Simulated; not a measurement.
## Run report: Re, single-point calculation

The run: single-point calculation of Re (P6₃/mmc, 2 atoms in the cell). Method and program: DFT, LDA, plane waves, PAW, no spin polarisation.

The structure derives from an entry of the Crystallography Open Database. Figures and captions count atoms from 1; the log counts them from 0 in places.

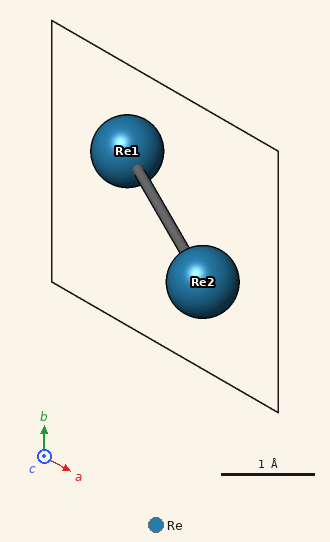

*The structure (ball-and-stick view of the cell of the calculation, along the c axis; atoms are numbered from 1 in the order of the input). An atom can appear more than once, as a periodic image.*

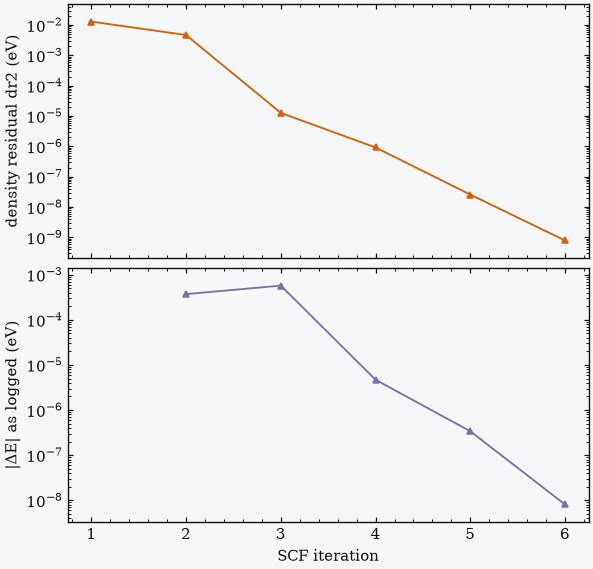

*Convergence of the self-consistent field: density residual dr2 and size of the energy change against the SCF iteration.*

The residual falls at every step.

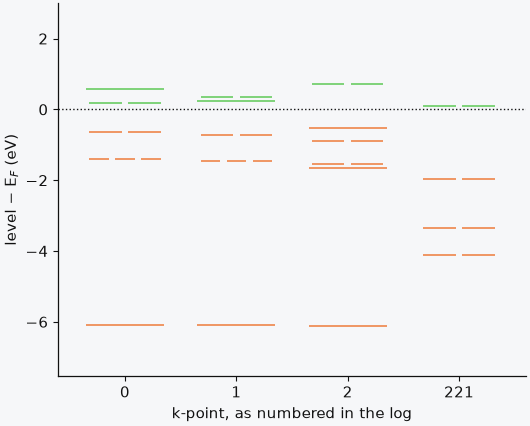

*Kohn–Sham levels near the Fermi level (dotted) at the few k-points that the log prints; levels within 0.02 eV of each other stand side by side.*

The system is metallic on the full mesh.

The input and output of the run follow.

Input file
```yaml
crystal:
  lattice:
    - [2.8298194037, 0.0, 0.0]
    - [-1.4149097018, 2.4506954917, 0.0]
    - [0.0, 0.0, 4.5704298746]
  atoms:
    - { symbol: Re, position: [0.3333333333, 0.6666666667, 0.25] }
    - { symbol: Re, position: [0.6666666667, 0.3333333333, 0.75] }
basis:
  ecutwfc: 420
kpoints:
  mp_grid: { grid: [18, 18, 10] }
hamiltonian:
  xc: lda
scf:
  occupations: { method: gaussian, width: 0.1 }
output:
  forces: true
  eigenvalues: true
  stress: true
```

Launch command:
```bash
dft run input.yaml --threads 1 --pin off --max-ram 2560MiB --backend cpu --events-out ev --progress --plain --runs-dir out
```

The program's output
```
Engine: dft, aarch64-unknown-linux-gnu
Pseudopotentials: kind: paw
Pseudopotential: Re, paw, valence charge 15, recommended cutoff 420 eV (normal), Re.paw
Functional definition: SPW92
  exchange = slater_x
  correlation = pw_c
Crystal: 2 atoms, lattice volume = 31.696 Å³
Basis set: ecut = 420 eV, 615 PW (Γ)
Bands: 19, of which v1, the nominal top of the filled ones, is band 15 counted from 1 (14 counted from 0)
Symmetry: 24 space group operations
Space group: P63/mmc (ITA 194), of the structure as read, at distance tolerance 3.2e-5 Å
k-points: 222 of 3240
Non-local potential: Re, projectors of the file, l = 0: 3, l = 1: 2, l = 2: 2, l = 3: 1
PAW form: soft (Blöchl's): semilocal exchange-correlation on the pseudo side does not see the compensation charge
PAW frozen core: Re, regenerated for the run's functional, and the local potential with it (the file was generated under x = pbe(κ = 0.804, μ = 0.2195149727645171), c = pbe(β = 0.06672455060314922))
PAW one-centre angular grid: Re, 590 points (default); XC on 64 Gauss nodes
Initial density: superposition of atomic densities (neutral atoms: chi_scale 0, normalization atom), corrected by the library's trained network
Initial wavefunctions: pseudopotential atomic-orbital guess
Functional: x = slater, c = lda
SCF iter   1: F=—  HF=-21214.966662 eV  |F-HF|=—  |Δ(HF+E_count)|=         —  Δρ=9.17e-3  dr2=1.30e-2  ethr=1.77e-3  ⟨swp⟩=5.0  Hψ=18324  notcnv=0
preconditioner: auto → none  [metal: Δε(μ)=0.014 eV  Ē_g=5.522 eV  σ=0.100 eV  W_gap=0.08  n_scr=8 (ndim 8)  ℏωp=24.7 eV  f_vac=0.000  D(μ)=1.84/eV (n_scr^D=22)  sad-step TF]
SCF iter   2: F=—  HF=-21214.966291 eV  |F-HF|=—  |Δ(HF+E_count)|=   3.71e-4  Δρ=5.43e-3  dr2=4.69e-3  ethr=4.32e-5  ⟨swp⟩=1.5  Hψ=6475  notcnv=0
SCF iter   3: F=—  HF=-21214.965719 eV  |F-HF|=—  |Δ(HF+E_count)|=   5.72e-4  Δρ=3.09e-4  dr2=1.27e-5  ethr=1.56e-5  ⟨swp⟩=2.0  Hψ=5602  notcnv=0
SCF iter   4: F=—  HF=-21214.965714 eV  |F-HF|=—  |Δ(HF+E_count)|=   4.70e-6  Δρ=6.76e-5  dr2=9.23e-7  ethr=4.22e-8  ⟨swp⟩=2.1  Hψ=6866  notcnv=0
iter 5 did not close the SCF: its close was put off for the readings that it lacked (scf_convergence_deferred on its scf_iter line)
SCF iter   5: F=-21214.965713 eV  HF=-21214.965714 eV  |F-HF|=1.49e-8  |Δ(HF+E_count)|=   3.40e-7  Δρ=1.21e-5  dr2=2.58e-8  ethr=3.08e-9  ⟨swp⟩=3.0  Hψ=8023  notcnv=0
SCF iter   6: F=-21214.965713 eV  HF=-21214.965713 eV  |F-HF|=1.24e-10  |Δ(HF+E_count)|=   8.09e-9  Δρ=3.08e-6  dr2=7.93e-10  ethr=8.59e-11  ⟨swp⟩=2.2  Hψ=13524  notcnv=0
SCF 1 converged in 6 iterations: F = -21214.965713 eV  dr2 = 7.93e-10
  greatest PAW one-centre occupation: 0.999 electrons in one spin orbital (limit 2), on the Re atom at site 1 (counted from 0), in its partial waves of l = 0
SCF converged after 6 iterations
Free energy (F): -21214.965713 eV
Harris-Foulkes:  -21214.965713 eV  (|F-HF|=1.24e-10)
Internal energy: -21214.956552 eV  (E = F + TS)
E sigma→0 (E₀):  -21214.961133 eV
Entropy (-TS):   -0.009161 eV (-4.580 meV/atom)
Fermi energy:    21.608586 eV
--- Per-component energies (eV) ---
  E_band       = -210.557361
  E_kinetic    = 1074.940790
  E_local      = -1651.459532  (includes V_loc(G=0)·N_el)
  E_nonlocal   = 108.366257
  E_hartree    = 579.735666
  E_xc         = -798.810570
  E_vxc        = -605.701518  (∫ρ·V_xc dr)
  E_paw        = -16803.116244  (= ΣΔE_a)
  E_vpaw       = -296.174504  (= ΣTr[D̂ρ^β])
  E_aug_tail   = -0.000148  (compensation charges beyond the density's cutoff)
  E_ewald      = -3725.250924
  E_core_change = 0.638152  (= ΣΔE_core)
  E_smearing   = -0.009161  (= −TS)
  E_closure    = 0.000000  (closes the sum)
  Σ components = -21214.965713   (vs F -21214.965713, Δ=0.00e0)
--- Forces (eV/Å), atoms counted from 1 ---
  atom   1  Re    -0.00000000    -0.00000000     0.00000000
  atom   2  Re     0.00000000     0.00000000    -0.00000000
  max |Σ_I F_I| component: 2.31e-17 eV/Å
--- Stress (GPa, compression-positive) ---
      -32.355488       0.000000       0.000000
        0.000000     -32.355488      -0.000000
        0.000000      -0.000000     -32.989090
  P = ⅓ Tr σ = -32.5667 GPa (-325.667 kbar)
--- Band table (eV; the first three rows and the last of 222) ---
  k-point 0: bands = ["-58.2078", "-58.1200", "-20.5172", "-19.6967", "-19.6967", "-19.5578", "-19.5578", "-19.5419", "12.2847", "15.5241", "20.2064", "20.2159", "20.2159", "20.9571", "20.9571", "21.7922", "21.7922", "22.1909", "24.6543"]
  k-point 1: bands = ["-58.2056", "-58.1222", "-20.4947", "-19.6933", "-19.6933", "-19.5672", "-19.5612", "-19.5612", "12.3957", "15.5231", "20.1422", "20.1598", "20.1598", "20.8894", "20.8894", "21.8555", "21.9464", "21.9464", "24.6633"]
  k-point 2: bands = ["-58.1994", "-58.1285", "-20.4288", "-19.6835", "-19.6835", "-19.6401", "-19.5712", "-19.5712", "12.7192", "15.4964", "19.9672", "20.0555", "20.0555", "20.7130", "20.7130", "21.0784", "22.3364", "22.3364", "24.6547"]
  k-point 221: bands = ["-58.1044", "-58.1044", "-20.3194", "-20.3194", "-20.1165", "-20.1165", "-19.7214", "-19.7214", "17.4870", "17.4870", "18.2698", "18.2698", "19.6421", "19.6421", "21.7024", "21.7024", "24.6431", "24.6431", "30.4057"]
```

Results in brief

| quantity | value |
| --- | --- |
| outcome | converged |
| space group (tolerance 0.01 Å) | P6₃/mmc (194) |
| electrons treated | 30 |
| free energy | −21214.9657 eV |
| Fermi energy | 21.609 eV |
| gap on the k-point mesh | none (metallic) |
| pressure | −32.57 GPa |
| largest force (length of the vector) | under 0.001 eV/Å |
| hardware | 1 thread of Arm Neoverse V2, 24 GiB of memory available, shared host |
| wall time | 5.1 s |
| peak memory | 0.36 GiB |

Remarks

Settings chosen away from the usual ones: hamiltonian.xc set to lda (from pbe). Spin–orbit coupling is left out, which matters for Re. The cell is under a tension of 33 GPa at this level, so it is not at its equilibrium volume.
